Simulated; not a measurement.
**TiH: ions taken out**

The task, for TiH: relax the crystal and see what removing or replacing H costs.

Computed with an electronic-structure code (DFT r2SCAN, scalar-relativistic, plane waves, PAW, unless a step's input says otherwise).

3 further runs of the same task are left out: 3 set aside as unsound or not needed.

## 1. The starting structure

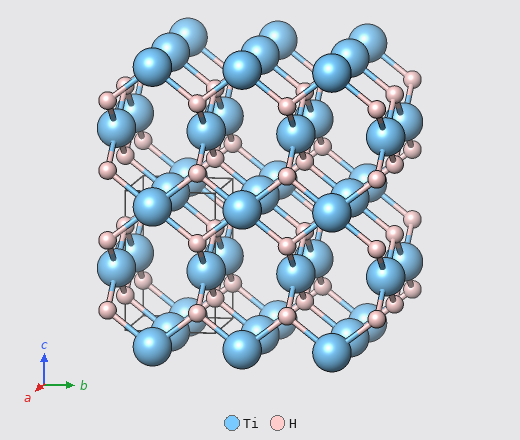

The starting structure, seen slightly off an axis (titanium blue, hydrogen pink). 2×3×2 cells are drawn. Atoms on the faces are drawn again on the opposite ones.

Coordinates:

```cif
data_structure
_symmetry_space_group_name_H-M 'P4_2/mmc'
_symmetry_Int_Tables_number 131
_cell_length_a 2.9475
_cell_length_b 2.9475
_cell_length_c 4.5681
_cell_angle_alpha 90.000
_cell_angle_beta 90.000
_cell_angle_gamma 90.000
_cell_volume 39.69
loop_
_atom_site_label
_atom_site_type_symbol
_atom_site_symmetry_multiplicity
_atom_site_Wyckoff_symbol
_atom_site_fract_x
_atom_site_fract_y
_atom_site_fract_z
_atom_site_occupancy
Ti1 Ti 2 c 0.50000 0.00000 0.50000 1
H1 H 2 e 0.00000 0.00000 0.25000 1
```

The structure comes from the Materials Project (structure only).

## 2. Quick check of gap, pressure and forces

input.yaml

```yaml
crystal:
  lattice:
    - [2.9474928546, 0.0, 0.0]
    - [0.0, 2.9474928546, 0.0]
    - [0.0, 0.0, 4.56814048]
  atoms:
    - { symbol: Ti, position: [0.5, 0.0, 0.5] }
    - { symbol: Ti, position: [0.0, 0.5, 0.0] }
    - { symbol: H, position: [0.0, 0.0, 0.25] }
    - { symbol: H, position: [0.0, 0.0, 0.75] }
basis:
  ecutwfc: 500
kpoints:
  mp_grid: { grid: [6, 6, 4] }
hamiltonian:
  xc: r2scan
scf:
  occupations: { method: gaussian, width: 0.1 }
output:
  forces: true
  stress: true
  eigenvalues: true
```

The run is started by

```sh
$ dft run input.yaml --threads 2 --pin off --max-ram 5120MiB --backend cpu --events-out ev --progress --plain --runs-dir out
```

Standard output (excerpt; [...] marks lines left out):

```text
Warning: RAYON_NUM_THREADS=2 ignored (pool sized by the plan → 2); use --threads N
[...]
Pseudopotentials: kind: paw
Pseudopotential: Ti, paw, valence charge 12, recommended cutoff 500 eV (meta_gga), Ti.paw
Pseudopotential: H, paw, valence charge 1, recommended cutoff 500 eV (meta_gga), H.paw
Functional definition: r2SCAN
[...]
Crystal: 4 atoms, lattice volume = 39.687 Å³
Basis set: ecut = 500 eV, 1025 PW (Γ), exchange–correlation on 96×96×144 points (64 copies of the dense FFT grid, shifted against one another)
Bands: 17, of which v1, the nominal top of the filled ones, is band 13 counted from 1 (12 counted from 0)
Symmetry: 16 space group operations
[...]
E sigma→0 (E₀):  -5042.323044 eV
Entropy (-TS):   -0.012966 eV (-3.241 meV/atom)
Fermi energy:    12.084758 eV
[...]
--- Forces (eV/Å), atoms counted from 1 ---
  atom   1  Ti     0.00000000     0.00000000     0.00000000
  atom   2  Ti     0.00000000    -0.00000000     0.00000000
  atom   3  H      0.00000000     0.00000000    -0.00000000
  atom   4  H      0.00000000     0.00000000     0.00000000
[...]
--- Stress (GPa, compression-positive) ---
        0.011468       0.000000       0.000000
        0.000000       0.011468       0.000000
        0.000000       0.000000      -1.060720
  P = ⅓ Tr σ = -0.3459 GPa (-3.459 kbar)
--- Band table (eV; the first three rows and the last of 30) ---
  k-point 0: bands = ["-47.2547", "-47.1683", "-22.6545", "-22.3099", "-22.3099", "-22.1965", "-22.1582", "-22.1582", "2.3581", "7.7890", "9.3065", "9.5502", "12.1946", "12.8215", "12.8215", "13.8593", "14.7107"]
[...]
```

Wall time 2 s (2 threads of Arm Neoverse V1, shared host); peak memory 0.4 GiB.

Read-out: pressure -0.3 GPa, largest force 0.00 eV/Å, gap on this mesh none (metal). By this gap the next run takes a mesh of 12×12×8.

## 3. Relaxing cell and atoms

input.yaml: that of step 2 with these lines changed.

```diff
@@ -13,3 +13,3 @@
 kpoints:
-  mp_grid: { grid: [6, 6, 4] }
+  mp_grid: { grid: [12, 12, 8] }
 hamiltonian:
@@ -22 +22,6 @@
   eigenvalues: true
+relax:
+  adjacent_minimum: "off"
+  f_tol: 0.02
+  max_steps: 70
+  cell: { stress_tol: 0.1 }
```

The run is started by

```sh
$ dft run input.yaml --threads 2 --pin off --max-ram 5120MiB --backend cpu --events-out ev --progress --plain --runs-dir out
```

Standard output (excerpt; [...] marks lines left out):

```text
Warning: RAYON_NUM_THREADS=2 ignored (pool sized by the plan → 2); use --threads N
[...]
[... 4 set-up lines as earlier in the session ...]
[...]
Crystal: 4 atoms, lattice volume = 39.687 Å³
[...]
  cell:  # Å, volume = 39.5731 Å³
    - [2.9463072425110948, -3.1204186221648556e-35, 0.0]
    - [-3.1204186221648556e-35, 2.9463072425110948, 0.0]
    - [0.0, 0.0, 4.558734048875505]
  atoms:
    - { symbol: Ti, position: [0.5, -6.681911775230489e-52, 0.5] }
    - { symbol: Ti, position: [-2.0658441046791913e-36, 0.5, -8.432008397374136e-35] }
    - { symbol: H, position: [1.0289339363073962e-36, -2.010764683385949e-87, 0.25] }
    - { symbol: H, position: [1.0289339363073962e-36, -2.010764683385949e-87, 0.75] }
```

Run time: 24 s. Hardware: 2 threads of Arm Neoverse V1, shared host; peak memory 0.49 GiB.

The steps of the relaxation:

```
step  E - E(step 1) (eV/cell)  largest force component (eV/Å)  pressure (GPa)  volume (Å³)
   1                   0.0000                          0.0000           -0.41        39.69
   2                  -0.0002                          0.0000            0.29        39.49
   3                  -0.0003                          0.0000            0.00        39.57
   4                  -0.0002                          0.0000            0.00        39.57
```

Step 1 is the start. Step 4 repeats the geometry before it on a plane-wave basis chosen anew for that cell, so its energy need not be comparable with the rows above.

|  | before | after | change |
| --- | --- | --- | --- |
| a (Å) | 2.947 | 2.946 | 0.0 % |
| b (Å) | 2.947 | 2.946 | 0.0 % |
| c (Å) | 4.568 | 4.559 | -0.2 % |
| volume (Å³/atom) | 9.92 | 9.89 | -0.3 % |
| shortest distance (Å) | 1.864 | 1.863 | -0.1 % |
| space group (0.01 Å) | P4_2/mmc | P4_2/mmc | same |

The run keeps the 16 symmetry operations of the start, so it could not have lowered the symmetry.

## 4. Case: all H taken out

What is left holds 2 Ti; the cell stays neutral.

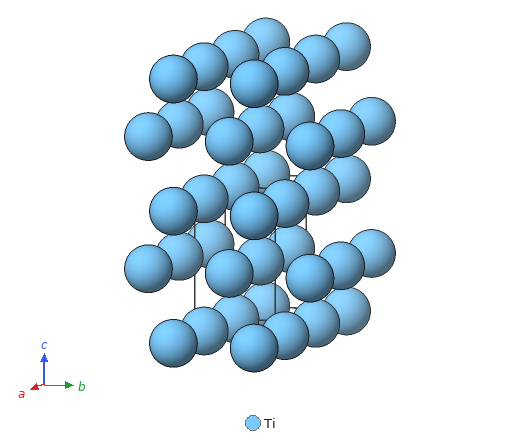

As built, seen slightly off an axis (titanium blue). 3×2×2 cells are drawn; atoms on the faces stand again on the opposite ones.

## 5. Quick check of gap, pressure and forces

input.yaml

```yaml
crystal:
  lattice:
    - [2.9463072425, 0.0, 0.0]
    - [0.0, 2.9463072425, 0.0]
    - [0.0, 0.0, 4.5587340489]
  atoms:
    - { symbol: Ti, position: [0.5, 0.0, 0.5] }
    - { symbol: Ti, position: [0.0, 0.5, 0.0] }
basis:
  ecutwfc: 500
kpoints:
  mp_grid: { grid: [6, 6, 4] }
hamiltonian:
  xc: r2scan
scf:
  occupations: { method: gaussian, width: 0.1 }
output:
  forces: true
  stress: true
  eigenvalues: true
```

The run is started by

```sh
$ dft run input.yaml --threads 2 --pin off --max-ram 5120MiB --backend cpu --events-out ev --progress --plain --runs-dir out
```

Standard output (excerpt; [...] marks lines left out):

```text
Warning: RAYON_NUM_THREADS=2 ignored (pool sized by the plan → 2); use --threads N
[...]
[... 3 set-up lines as earlier in the session ...]
[...]
Crystal: 2 atoms, lattice volume = 39.573 Å³
Basis set: ecut = 500 eV, 1025 PW (Γ), exchange–correlation on 96×96×144 points (64 copies of the dense FFT grid, shifted against one another)
[...]
  atom   2  Ti     0.00000000    -0.00000000    -0.00000000
[...]
--- Stress (GPa, compression-positive) ---
      -10.471856       0.000000       0.000000
        0.000000     -10.471856      -0.000000
       -0.000000      -0.000000     -15.034824
  P = ⅓ Tr σ = -11.9928 GPa (-119.928 kbar)
--- Band table (eV; the first three rows and the last of 30) ---
  k-point 0: bands = ["-48.0650", "-47.9849", "-23.3691", "-23.0905", "-23.0905", "-22.9725", "-22.9725", "-22.9680", "5.1279", "9.0258", "9.9760", "11.7805", "12.4138", "12.4138", "12.5886", "13.3065"]
[...]
```

Run time: 1.7 s. Hardware: 2 threads of Arm Neoverse V1, shared host; peak memory 0.38 GiB.

From the probe: pressure -12.0 GPa, largest force 0.00 eV/Å, gap on this mesh none (metal). Stress or forces are large, so a loose relaxation on a coarse mesh comes first.

## 6. Coarse relaxation

input.yaml: that of step 5 with these lines changed.

```diff
@@ -20 +20,6 @@
   eigenvalues: true
+relax:
+  adjacent_minimum: "off"
+  f_tol: 0.0325
+  max_steps: 70
+  cell: { stress_tol: 0.24 }
```

The run is started by

```sh
$ dft run input.yaml --threads 2 --pin off --max-ram 5120MiB --backend cpu --events-out ev --progress --plain --runs-dir out
```

Standard output (excerpt; [...] marks lines left out):

```text
Warning: RAYON_NUM_THREADS=2 ignored (pool sized by the plan → 2); use --threads N
[...]
[... 3 set-up lines as earlier in the session ...]
[...]
Crystal: 2 atoms, lattice volume = 39.573 Å³
Basis set: ecut = 500 eV, 1025 PW (Γ), exchange–correlation on 96×96×144 points (64 copies of the dense FFT grid, shifted against one another)
[...]
relax step   7: F+E_penalty+E_count = -5008.62646126 eV  Δ(F+E_penalty+E_count) = -9.186e-4 eV  max|allowed force component| = 8.382e-30 eV/Å  Δτ_max = 0.0000 Å  P = -0.064 GPa  Ω = 34.867 Å³  energy of the carried Pulay correction = +2.979e-3 eV  (11 SCF iters, accepted)
[...]
SCF iter   1: F=—  HF=-5008.597517 eV  |F-HF|=—  |Δ(HF+E_count)|=         —  Δρ=1.79e-3  dr2=3.64e-4  dr2_τ=1.57e-2  ethr=1.40e-6  ⟨swp⟩=2.7  Hψ=3259  notcnv=0
[...]
```

(Continued in part 2 of 3.)
